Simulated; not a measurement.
# The substitutional impurity W_B in BP (F-43m) at charge 0

Wanted: the geometry of W_B at charge 0 in BP (F-43m), and the states that it brings. We take a cell of 54 host atoms with 1 B taken out and 1 W put in.

Program: an electronic-structure code. Level of theory: plane-wave PAW DFT, r2SCAN; relaxation and single points of a defect supercell. Results are calculated unless marked as measured.

## 1. The structure

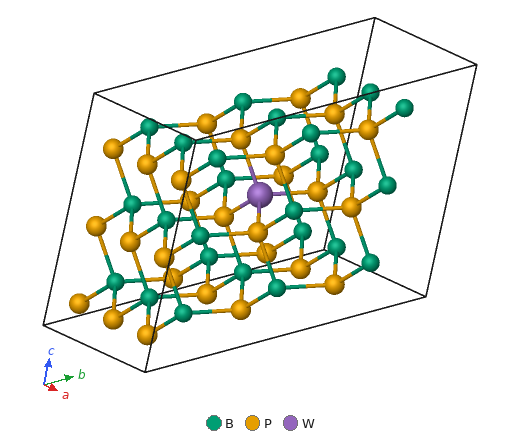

Start, viewed slightly off an axis; boron teal, phosphorus orange, tungsten purple.

The cell holds 54 atoms: 26 B, 27 P and 1 W. Cell: a = 9.623 Å, b = 9.623 Å, c = 9.623 Å, α = 60.0°, β = 60.0°, γ = 60.0°. It derives from BP (space group F-43m). Nearest the centre at fractional (0.667, 0.333, 0.667): W47 at 0.00 Å, P22 at 1.96 Å, P40 at 1.96 Å, P24 at 1.96 Å, P28 at 1.96 Å, B41 at 3.21 Å, B35 at 3.21 Å, B29 at 3.21 Å.

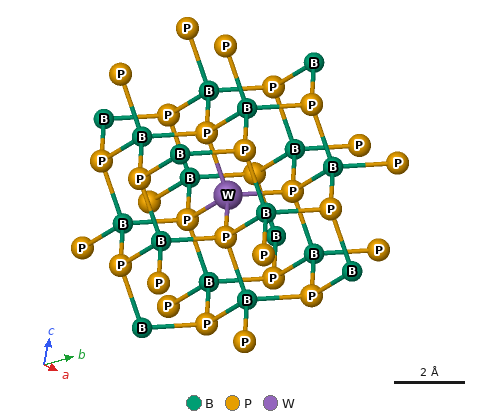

The atoms within 5 Å of the centre.

Known beforehand: the electronic dielectric constant, 9.31, and the static one, 9.42, computed on the host (DFPT, PBEsol, on the r2SCAN cell), and a cell off the functional's own equilibrium shifts the ionic part.

The cell's shortest repeat is 9.6 Å.

The total moment is held at 3 μB.

## 2. Geometry, r2SCAN

Random displacements of about 0.05 Å break the site symmetry at the start, so that the relaxation can reach a distorted minimum if there is one. Forces are taken on a 2×2×2 shifted mesh. The moment is locked at 3 μB to get this spin state; other moments, where tried, are runs of their own.

Input file q0_M3.relax/input.yaml:

```yaml
crystal:
  lattice:
    - [0.0, 6.80455623, 6.80455623]
    - [6.80455623, 0.0, 6.80455623]
    - [6.80455623, 6.80455623, 0.0]
  atoms:
    - { symbol: B, position: [0.0, 0.0, 0.0] }
    - { symbol: P, position: [0.25, 0.25, 0.25] }
    - { symbol: B, position: [0.0, 0.0, 0.33333333] }
    - { symbol: P, position: [0.25, 0.25, 0.58333333] }
    - { symbol: B, position: [0.0, 0.0, 0.66666667] }
    - { symbol: P, position: [0.25, 0.25, 0.91666667] }
    - { symbol: B, position: [0.0, 0.33333333, 0.0] }
    - { symbol: P, position: [0.25, 0.58333333, 0.25] }
    - { symbol: B, position: [0.0, 0.33333333, 0.33333333] }
    - { symbol: P, position: [0.25, 0.58333333, 0.58333333] }
    - { symbol: B, position: [0.0, 0.33333333, 0.66666667] }
    - { symbol: P, position: [0.25, 0.58333333, 0.91666667] }
    - { symbol: B, position: [0.0, 0.66666667, 0.0] }
    - { symbol: P, position: [0.25, 0.91666667, 0.25] }
    - { symbol: B, position: [0.0, 0.66666667, 0.33333333] }
    - { symbol: P, position: [0.25, 0.91666667, 0.58333333] }
    - { symbol: B, position: [0.0, 0.66666667, 0.66666667] }
    - { symbol: P, position: [0.25, 0.91666667, 0.91666667] }
    - { symbol: B, position: [0.33333333, 0.0, 0.0] }
    - { symbol: P, position: [0.58333333, 0.25, 0.25] }
    - { symbol: B, position: [0.33333333, 0.0, 0.33333333] }
    - { symbol: P, position: [0.58333333, 0.25, 0.58333333] }
    - { symbol: B, position: [0.33333333, 0.0, 0.66666667] }
    - { symbol: P, position: [0.58333333, 0.25, 0.91666667] }
    - { symbol: B, position: [0.33333333, 0.33333333, 0.0] }
    - { symbol: P, position: [0.58333333, 0.58333333, 0.25] }
    - { symbol: B, position: [0.33333333, 0.33333333, 0.33333333] }
    - { symbol: P, position: [0.58333333, 0.58333333, 0.58333333] }
    - { symbol: B, position: [0.33333333, 0.33333333, 0.66666667] }
    - { symbol: P, position: [0.58333333, 0.58333333, 0.91666667] }
    - { symbol: B, position: [0.33333333, 0.66666667, 0.0] }
    - { symbol: P, position: [0.58333333, 0.91666667, 0.25] }
    - { symbol: B, position: [0.33333333, 0.66666667, 0.33333333] }
    - { symbol: P, position: [0.58333333, 0.91666667, 0.58333333] }
    - { symbol: B, position: [0.33333333, 0.66666667, 0.66666667] }
    - { symbol: P, position: [0.58333333, 0.91666667, 0.91666667] }
    - { symbol: B, position: [0.66666667, 0.0, 0.0] }
    - { symbol: P, position: [0.91666667, 0.25, 0.25] }
    - { symbol: B, position: [0.66666667, 0.0, 0.33333333] }
    - { symbol: P, position: [0.91666667, 0.25, 0.58333333] }
    - { symbol: B, position: [0.66666667, 0.0, 0.66666667] }
    - { symbol: P, position: [0.91666667, 0.25, 0.91666667] }
    - { symbol: B, position: [0.66666667, 0.33333333, 0.0] }
    - { symbol: P, position: [0.91666667, 0.58333333, 0.25] }
    - { symbol: B, position: [0.66666667, 0.33333333, 0.33333333] }
    - { symbol: P, position: [0.91666667, 0.58333333, 0.58333333] }
    - { symbol: W, position: [0.66666667, 0.33333333, 0.66666667], spin: 3.0 }
    - { symbol: P, position: [0.91666667, 0.58333333, 0.91666667] }
    - { symbol: B, position: [0.66666667, 0.66666667, 0.0] }
    - { symbol: P, position: [0.91666667, 0.91666667, 0.25] }
    - { symbol: B, position: [0.66666667, 0.66666667, 0.33333333] }
    - { symbol: P, position: [0.91666667, 0.91666667, 0.58333333] }
    - { symbol: B, position: [0.66666667, 0.66666667, 0.66666667] }
    - { symbol: P, position: [0.91666667, 0.91666667, 0.91666667] }
  host:
    repeats: [3, 3, 3]
    atoms:
      - { symbol: B, position: [0.0, 0.0, 0.0] }
      - { symbol: P, position: [0.75, 0.75, 0.75] }
basis:
  ecutwfc: 500
  xc_grid: 2
hamiltonian:
  xc: r2scan
  pseudopotentials: { kind: paw, paw: { folder: soft_1 } }
kpoints:
  mp_grid: { grid: [2, 2, 2], shift: [0.5, 0.5, 0.5] }
magnetization:
  spin_polarized: true
  initial_magnetization: 3
  spin_locking: { lock_magnetization: hard }
scf:
  occupations: { method: fixed }
  max_iter: 80
output:
  forces: true
  charged_corrections:
    epsilon: 9.31
    static_epsilon: 9.42
    defect_position: [0.666667, 0.333333, 0.666667]
relax:
  f_tol: 0.02
  max_steps: 80
  random_displacement: { amplitude: 0.05, seed: 1810 }
checkpoint:
  write: "../q0_M3.relax.run"
  compress: false
  write_wavefunctions: true
  write_every: 100000
```

On the command line:

```console
$ dft run input.yaml --threads 4 --pin off --max-ram 7536MiB --backend cpu --events-out ev --progress --plain --runs-dir out
```

Numbers of over 12 decimals in the logs are rounded to 6 here.

Output:

```text
[... repeated set-up lines and file paths are left out, and long positions are rounded to six places ...]
Warning: This run holds its total moment fixed (magnetization.spin_locking.lock_magnetization: hard) and mixes its density by anderson or broyden (scf.mixing.algorithm, typed or taken by auto). [...]
Engine: dft, aarch64-unknown-linux-gnu
Pseudopotentials: kind: paw
Pseudopotential: B, paw, valence charge 3, recommended cutoff 500 eV (meta_gga), soft_1/B.paw
Pseudopotential: P, paw, valence charge 5, recommended cutoff 500 eV (meta_gga), soft_1/P.paw
Pseudopotential: W, paw, valence charge 14, recommended cutoff 500 eV (meta_gga), soft_1/W.paw
Functional definition: r2SCAN
  parameter k0 = 0.174
  parameter k1 = 0.065
  parameter a1 = 4.9479
  exchange = r2scan_x(k0 = k0, k1 = k1, a1 = a1)
  correlation = r2scan_c
Crystal: 54 atoms, lattice volume = 630.129 Å³
Basis set: ecut = 500 eV, 16049 PW (Γ), exchange–correlation on 144×144×144 points (8 copies of the dense FFT grid, shifted against one another)
Bands: 169, of which v1, the nominal top of the filled ones, is band 114 counted from 1 (113 counted from 0)
Symmetry: 1 space group operations
k-points: 4 of 8 (time reversal used)
Non-local potential: B, projectors of the file, l = 0: 2, l = 1: 2, l = 2: 1
Non-local potential: P, projectors of the file, l = 0: 2, l = 1: 2, l = 2: 1
Non-local potential: W, projectors of the file, l = 0: 3, l = 1: 2, l = 2: 2, l = 3: 1
PAW form: soft (Blöchl's): semilocal exchange-correlation on the pseudo side does not see the compensation charge
PAW frozen core: B, regenerated for the run's functional (the file was generated under x = pbe(κ = 0.804, μ = 0.219515), c = pbe(β = 0.066725))
PAW frozen core: P, regenerated for the run's functional (the file was generated under x = pbe(κ = 0.804, μ = 0.219515), c = pbe(β = 0.066725))
PAW frozen core: W, regenerated for the run's functional (the file was generated under x = pbe(κ = 0.804, μ = 0.219515), c = pbe(β = 0.066725))
PAW one-centre angular grid: B, 302 points (default); XC on 223 of its mesh's 2233 points in the sphere
PAW one-centre angular grid: P, 302 points (default); XC on 160 Gauss nodes
PAW one-centre angular grid: W, 590 points (default); XC on 160 Gauss nodes
Initial density: superposition of atomic densities (chi_scale 0.1, normalization cell)
Starting moments: Σ|m| = 3 μB on 1 of 54 sites
Initial wavefunctions: pseudopotential atomic-orbital guess
Functional: x = r2scan, c = r2scan; τ floored in thin density (d = 2e-4 eV/Å³)
SCF iter   1: F=—  HF=-34988.230392 eV  |F-HF|=—  |Δ(HF+E_count)|=         —  Δρ=4.84e-2 (↑4.46e-2 ↓4.84e-2)  dr2=5.42e1  dr2_τ=1.66e0  dr2_m=1.99e0  M=3.000 μB ∫|m|=3.024 μB  β_m=1.20  ethr=3.10e-3  ⟨swp⟩=7.0  Hψ=5656  notcnv=0  defer=411
preconditioner: auto → Resta (q_TF=auto, 2.301 Å⁻¹)  ε∞=4.6  [insulator: Δε(μ)=0.012 eV  Ē_g=11.535 eV  n_scr=136 (ndim 8)  ℏωp=21.9 eV  f_vac=0.000  ε∞_Penn≈4.6]
spin=Collinear: Resta preconditioning applied to the charge; magnetization (m = ρ↑ − ρ↓) channel mixes plain (no charge-response kernel on spin).
SCF iter   2: F=—  HF=-34982.006961 eV  |F-HF|=—  |Δ(HF+E_count)|=    6.22e0  Δρ=3.00e-2 (↑2.96e-2 ↓3.00e-2)  dr2=2.20e1  dr2_τ=1.00e-1  dr2_m=6.64e-2  M=3.000 μB ∫|m|=3.047 μB  β_m=1.20  ethr=3.10e-3  ⟨swp⟩=3.0  Hψ=2373  notcnv=0  defer=421  κ⁻¹=1.0e0(r=1)
SCF iter   3: F=—  HF=-34979.685887 eV  |F-HF|=—  |Δ(HF+E_count)|=    2.32e0  Δρ=1.67e-2 (↑1.67e-2 ↓1.65e-2)  dr2=6.45e0  dr2_τ=3.41e-2  dr2_m=3.06e-2  M=3.000 μB ∫|m|=3.146 μB  β_m=1.20  ethr=3.10e-3  ⟨swp⟩=2.5  Hψ=1608  notcnv=0  defer=422  κ⁻¹=2.0e-1(r=2)
SCF iter   4: F=—  HF=-34979.059990 eV  |F-HF|=—  |Δ(HF+E_count)|=   6.26e-1  Δρ=5.51e-3 (↑5.51e-3 ↓5.47e-3)  dr2=7.62e-1  dr2_τ=3.55e-3  dr2_m=3.95e-3  M=3.000 μB ∫|m|=3.163 μB  β_m=1.20  ethr=2.84e-3  ⟨swp⟩=2.9  Hψ=1958  notcnv=0  defer=422  κ⁻¹=1.8e-2(r=3)
SCF iter   5: F=—  HF=-34979.053555 eV  |F-HF|=—  |Δ(HF+E_count)|=   6.44e-3  Δρ=2.87e-3 (↑2.85e-3 ↓2.87e-3)  dr2=2.25e-1  dr2_τ=8.00e-4  dr2_m=6.93e-4  M=3.000 μB ∫|m|=3.118 μB  β_m=1.20  ethr=3.35e-4  ⟨swp⟩=2.0  Hψ=1080  notcnv=0  defer=428  κ⁻¹=4.7e-3(r=4)
SCF iter   6: F=—  HF=-34979.056225 eV  |F-HF|=—  |Δ(HF+E_count)|=   2.67e-3  Δρ=8.43e-4 (↑8.27e-4 ↓8.43e-4)  dr2=9.64e-3  dr2_τ=2.77e-4  dr2_m=2.51e-4  M=3.000 μB ∫|m|=3.113 μB  β_m=1.20  ethr=9.89e-5  ⟨swp⟩=2.9  Hψ=1985  notcnv=0  defer=428  κ⁻¹=5.4e-4(r=5)
SCF iter   7: F=—  HF=-34979.059641 eV  |F-HF|=—  |Δ(HF+E_count)|=   3.42e-3  Δρ=5.77e-4 (↑5.74e-4 ↓5.77e-4)  dr2=4.25e-3  dr2_τ=1.20e-4  dr2_m=1.00e-5  M=3.000 μB ∫|m|=3.120 μB  β_m=1.20  ethr=4.25e-6  ⟨swp⟩=2.8  Hψ=2134  notcnv=0  defer=428  κ⁻¹=4.4e-5(r=6)
SCF iter   8: F=—  HF=-34979.061970 eV  |F-HF|=—  |Δ(HF+E_count)|=   2.33e-3  Δρ=1.74e-4 (↑1.73e-4 ↓1.74e-4)  dr2=3.49e-4  dr2_τ=8.76e-6  dr2_m=1.39e-5  M=3.000 μB ∫|m|=3.127 μB  β_m=1.20  ethr=1.87e-6  ⟨swp⟩=2.9  Hψ=2099  notcnv=0  defer=428  κ⁻¹=1.0e-5(r=7)
SCF iter   9: F=—  HF=-34979.062273 eV  |F-HF|=—  |Δ(HF+E_count)|=   3.03e-4  Δρ=6.39e-5 (↑6.05e-5 ↓6.39e-5)  dr2=7.30e-5  dr2_τ=4.90e-7  dr2_m=1.58e-6  M=3.000 μB ∫|m|=3.124 μB  β_m=1.20  ethr=1.54e-7  ⟨swp⟩=2.2  Hψ=1683  notcnv=0  defer=428  κ⁻¹=2.1e-6(r=8)
SCF iter  10: F=—  HF=-34979.062298 eV  |F-HF|=—  |Δ(HF+E_count)|=   2.50e-5  Δρ=2.10e-5 (↑2.10e-5 ↓1.77e-5)  dr2=5.62e-6  dr2_τ=1.76e-7  dr2_m=4.04e-7  M=3.000 μB ∫|m|=3.121 μB  β_m=1.20  ethr=4.41e-9  ⟨swp⟩=3.2  Hψ=4564  notcnv=0  κ⁻¹=6.1e-7(r=8)
SCF iter  11: F=-34979.062297 eV  HF=-34979.062298 eV  |F-HF|=7.77e-7  |Δ(HF+E_count)|=   2.46e-7  Δρ=9.11e-6 (↑9.11e-6 ↓8.29e-6)  dr2=1.05e-6  dr2_τ=6.48e-8  dr2_m=4.74e-8  M=3.000 μB ∫|m|=3.122 μB  ethr=2.47e-9  ⟨swp⟩=4.0  Hψ=3414  notcnv=0
SCF 1 converged in 11 iterations: F = -34979.062297 eV  dr2 = 1.05e-6
  greatest PAW one-centre occupation: 1.000 electrons in one spin orbital (limit 2), on the W atom at site 46 (counted from 0), in its partial waves of l = 0
relax step   1: F+E_penalty+E_count = -34979.06229739 eV  Δ(F+E_penalty+E_count) = +0.000e0 eV  max|allowed force component| = 7.400e0 eV/Å  Δτ_max = 0.0000 Å  (11 SCF iters, dr2 threshold 1.00e-5 eV, accepted)
[... the SCF cycles and remarks between the steps are left out from here to the last step ...]
relax step   2: F+E_penalty+E_count = -34984.55064111 eV  Δ(F+E_penalty+E_count) = -5.488e0 eV  max|allowed force component| = 1.699e0 eV/Å  Δτ_max = 0.1949 Å  (7 SCF iters, dr2 threshold 1.00e-4 eV, accepted)
relax step   3: F+E_penalty+E_count = -34985.45001885 eV  Δ(F+E_penalty+E_count) = -8.994e-1 eV  max|allowed force component| = 2.117e-1 eV/Å  Δτ_max = 0.1065 Å  (7 SCF iters, dr2 threshold 1.00e-4 eV, accepted)
relax step   4: F+E_penalty+E_count = -34985.45902159 eV  Δ(F+E_penalty+E_count) = -9.003e-3 eV  max|allowed force component| = 4.322e-2 eV/Å  Δτ_max = 0.0168 Å  (7 SCF iters, dr2 threshold 2.80e-6 eV, accepted)
relax step   5: F+E_penalty+E_count = -34985.45971778 eV  Δ(F+E_penalty+E_count) = -6.962e-4 eV  max|allowed force component| = 2.405e-2 eV/Å  Δτ_max = 0.0074 Å  (7 SCF iters, accepted)
SCF iter   1: F=—  HF=-34985.457434 eV  |F-HF|=—  |Δ(HF+E_count)|=         —  Δρ=3.05e-4 (↑3.02e-4 ↓3.05e-4)  dr2=2.22e-4  dr2_τ=1.21e-3  dr2_m=4.15e-4  M=3.000 μB ∫|m|=3.134 μB  β_m=1.20  ethr=1.26e-6  ⟨swp⟩=5.9  Hψ=2765  notcnv=0  defer=428
SCF iter   2: F=—  HF=-34985.460129 eV  |F-HF|=—  |Δ(HF+E_count)|=   2.70e-3  Δρ=1.09e-4 (↑1.09e-4 ↓1.06e-4)  dr2=1.21e-4  dr2_τ=2.47e-6  dr2_m=3.75e-6  M=3.000 μB ∫|m|=3.134 μB  β_m=1.20  ethr=9.78e-8  ⟨swp⟩=3.0  Hψ=3231  notcnv=0  defer=428  κ⁻¹=1.0e0(r=1)
SCF iter   3: F=—  HF=-34985.460152 eV  |F-HF|=—  |Δ(HF+E_count)|=   2.31e-5  Δρ=7.74e-5 (↑7.74e-5 ↓7.73e-5)  dr2=6.63e-5  dr2_τ=1.06e-6  dr2_m=8.90e-8  M=3.000 μB ∫|m|=3.135 μB  β_m=1.20  ethr=5.31e-8  ⟨swp⟩=2.0  Hψ=1740  notcnv=0  defer=426  κ⁻¹=7.7e-3(r=2)
SCF iter   4: F=—  HF=-34985.459934 eV  |F-HF|=—  |Δ(HF+E_count)|=   2.18e-4  Δρ=2.33e-5 (↑2.15e-5 ↓2.33e-5)  dr2=5.98e-6  dr2_τ=1.53e-7  dr2_m=1.60e-7  M=3.000 μB ∫|m|=3.135 μB  β_m=1.20  ethr=2.92e-8  ⟨swp⟩=2.0  Hψ=1852  notcnv=0  defer=424  κ⁻¹=1.8e-3(r=3)
SCF iter   5: F=—  HF=-34985.459937 eV  |F-HF|=—  |Δ(HF+E_count)|=   3.20e-6  Δρ=7.05e-6 (↑6.51e-6 ↓7.05e-6)  dr2=1.02e-6  dr2_τ=1.01e-8  dr2_m=1.65e-8  M=3.000 μB ∫|m|=3.135 μB  β_m=1.20  ethr=2.64e-9  ⟨swp⟩=2.5  Hψ=1862  notcnv=0  defer=424  κ⁻¹=3.2e-4(r=4)
SCF iter   6: F=—  HF=-34985.459938 eV  |F-HF|=—  |Δ(HF+E_count)|=   2.50e-7  Δρ=3.34e-6 (↑3.34e-6 ↓2.70e-6)  dr2=1.59e-7  dr2_τ=2.21e-9  dr2_m=8.53e-9  M=3.000 μB ∫|m|=3.135 μB  β_m=1.20  ethr=4.51e-10  ⟨swp⟩=2.2  Hψ=1858  notcnv=0  defer=424  κ⁻¹=5.6e-5(r=5)
SCF iter   7: F=-34985.459938 eV  HF=-34985.459938 eV  |F-HF|=1.24e-8  |Δ(HF+E_count)|=   1.00e-7  Δρ=1.46e-6 (↑1.46e-6 ↓1.27e-6)  dr2=2.99e-8  dr2_τ=3.81e-10  dr2_m=9.08e-10  M=3.000 μB ∫|m|=3.135 μB  ethr=4.41e-11  ⟨swp⟩=4.6  Hψ=3661  notcnv=0
SCF 6 converged in 7 iterations: F = -34985.459938 eV  dr2 = 2.99e-8
relax step   6: F+E_penalty+E_count = -34985.45993763 eV  Δ(F+E_penalty+E_count) = -2.198e-4 eV  max|allowed force component| = 7.119e-3 eV/Å  Δτ_max = 0.0075 Å  (7 SCF iters, accepted)
NSCF: frozen V_eff on 4 k-points
the band table was solved once a step of the walk had ended and its energy, with any forces and stress, was formed, with the checks that follow a solve (8250 applications of the Hamiltonian). They found nothing against the state; [...]
iter 1 solved again at ethr=1.32e-11 eV; its pass at ethr=3.10e-3 eV (dr2=3.00e-8 eV) is discarded
SCF iter   1: F=—  HF=-34985.459938 eV  |F-HF|=—  |Δ(HF+E_count)|=         —  Δρ=1.46e-6 (↑1.46e-6 ↓1.27e-6)  dr2=3.00e-8  dr2_τ=3.81e-10  dr2_m=9.06e-10  M=3.000 μB ∫|m|=3.135 μB  β_m=1.20  ethr=1.32e-11  ⟨swp⟩=1.0  Hψ=3776  notcnv=0
SCF iter   2: F=-34985.459938 eV  HF=-34985.459938 eV  |F-HF|=7.33e-9  |Δ(HF+E_count)|=   9.52e-9  Δρ=1.03e-6 (↑1.03e-6 ↓9.63e-7)  dr2=1.74e-8  dr2_τ=1.59e-10  dr2_m=7.83e-11  M=3.000 μB ∫|m|=3.135 μB  ethr=1.32e-11  ⟨swp⟩=3.1  Hψ=3193  notcnv=0
SCF 7 converged in 2 iterations: F = -34985.459938 eV  dr2 = 1.74e-8
NSCF: frozen V_eff on 4 k-points
the band table was solved once a step of the walk had ended and its energy, with any forces and stress, was formed, with the checks that follow a solve (4964 applications of the Hamiltonian). They found nothing against the state; [...]
SCF converged after 2 iterations
Stability not checked: this state was not tested for a lower state beside it, because the mixer in use, unlike msr1, does not test its closes by its own steps (another_mixer; see scf.mixing.algorithm and scf.lower_state_search)
Magnetization: 3.0000 μB (115.0000 up, 112.0000 down)
Absolute magnetization: 3.1388 μB (∫|ρ↑−ρ↓|, with the PAW one-centre terms)
Spin contamination: 0.0201 ħ² per cell (⟨S²⟩ above its minimum at these occupations)
Per-site moments (μB) at R_I (Å): [(0.000636529, 0.809003), (0.014206, 0.796483), (0.00163202, 0.808832), [... 51 left out ...]
Free energy (F): -34985.459938 eV
Harris-Foulkes:  -34985.459938 eV  (|F-HF|=7.33e-9)
Internal energy: -34985.459938 eV  (E = F + TS)
E sigma→0 (E₀):  -34985.459938 eV
Fermi energy:    11.016068 (↑ 11.359899, ↓ 9.299888) eV
--- Per-component energies (eV) ---
  E_band       = 339.089523
  E_kinetic    = 3667.178825
  E_local      = -2979.796372  (includes V_loc(G=0)·N_el)
  E_nonlocal   = 1022.648592
  E_hartree    = 1049.548815
  E_xc         = -2969.380819
  E_vxc        = -3169.331863  (∫ρ·V_xc dr)
  E_paw        = -25962.935002  (= ΣΔE_a)
  E_vpaw       = -446.655996  (= ΣTr[D̂ρ^β])
  E_aug_tail   = 0.000075  (compensation charges beyond the density's cutoff)
  E_vtau       = 145.948464  (kinetic-family band-sum trace: ∫τ·v_τ [+ j·A + Jᵃ·Aᵃ] dr)
  E_ewald      = -8809.203660
  E_core_change = -3.520392  (= ΣΔE_core)
  E_smearing   = -0.000000  (= −TS)
  E_closure    = -0.000000  (closes the sum)
  Σ components = -34985.459938   (vs F -34985.459938, Δ=0.00e0)
--- Forces (eV/Å), atoms counted from 1 ---
  atom   1  B      0.00104614     0.00020929     0.00233070
  atom   2  P      0.00029828    -0.00256308     0.00154914
  [... 19 atoms left out ...]
  atom  22  P     -0.00678547    -0.00550452    -0.00577390
  [... 1 atom left out ...]
  atom  24  P     -0.00043737     0.00449508    -0.00648645
  atom  25  B      0.00248054    -0.00230317    -0.00339402
  [... 2 atoms left out ...]
  atom  28  P      0.00297676    -0.00459832     0.00216550
  atom  29  B      0.00138219     0.00136751     0.00100773
  [... 5 atoms left out ...]
  atom  35  B      0.00048268    -0.00067606    -0.00113397
  [... 4 atoms left out ...]
  atom  40  P     -0.00515457    -0.00024881    -0.00002956
  atom  41  B      0.00050464    -0.00351070    -0.00154471
  [... 3 atoms left out ...]
  atom  45  B      0.00113472    -0.00024691    -0.00073241
  [... 1 atom left out ...]
  atom  47  W      0.00513189     0.00330855     0.00718320
  [... 7 atoms left out ...]
  max |Σ_I F_I| component: 1.18e-3 eV/Å
--- Band table (eV; the first three rows and the last of 8) ---
  k-point 0 ↑: bands = ["-65.1990", "-29.2396", "-29.2152", "-29.2148", [... 161 left out ...] "16.4298", "16.5408", "16.5411", "16.8032"]
  k-point 1 ↑: bands = ["-65.1990", "-29.2396", "-29.2152", "-29.2148", [... 161 left out ...] "16.0233", "16.1508", "16.2244", "16.2971"]
  [... further k-points left out ...]
--- Relaxed structure (6 steps of the walk, 6 accepted, 0 SCFs on fresh bases) ---
  F+E_penalty+E_count = -34985.45993763 eV   max|allowed force component| = 7.119e-3 eV/Å
  atoms:
    - { symbol: B, position: [0.000394, -0.000628, 0.000515] }
    - { symbol: P, position: [0.249896, 0.249663, 0.250006] }
    [... 19 atoms left out ...]
    - { symbol: P, position: [0.573044, 0.239074, 0.573164] }
    [... 1 atom left out ...]
    - { symbol: P, position: [0.570855, 0.236883, 0.954353] }
    - { symbol: B, position: [0.328260, 0.333698, 0.004290] }
    [... 2 atoms left out ...]
    - { symbol: P, position: [0.570884, 0.620139, 0.570999] }
    - { symbol: B, position: [0.328970, 0.333540, 0.667619] }
    [... 5 atoms left out ...]
    - { symbol: B, position: [0.328247, 0.670209, 0.667778] }
    [... 4 atoms left out ...]
    - { symbol: P, position: [0.954308, 0.236862, 0.570932] }
    - { symbol: B, position: [0.667531, -0.005022, 0.667628] }
    [... 3 atoms left out ...]
    - { symbol: B, position: [0.667511, 0.333540, 0.329082] }
    [... 1 atom left out ...]
    - { symbol: W, position: [0.668657, 0.334471, 0.668710] }
    [... 7 atoms left out ...]
```

The job ended after 6.7 min (4 threads of Arm Neoverse V1, shared host; peak memory 3.7 GiB).

(Continued in part 2 of 2.)

[Logs are printed without paths, hosts, clocks, repeated set-up lines and the standing remarks that a program may print on its own settings, such as how far it seeks lower states.]

[Hosts, paths, dates, database ids (printed as entryN), source tags and the programs' standing remarks are cut or masked in the printed files.]

[A defect's name tells the site on which it was built; relaxed atoms can leave that site.]

[For some hosts the program warned that the k-mesh of the response run may be too coarse for force constants and the static dielectric constant; such warnings are not shown here.]
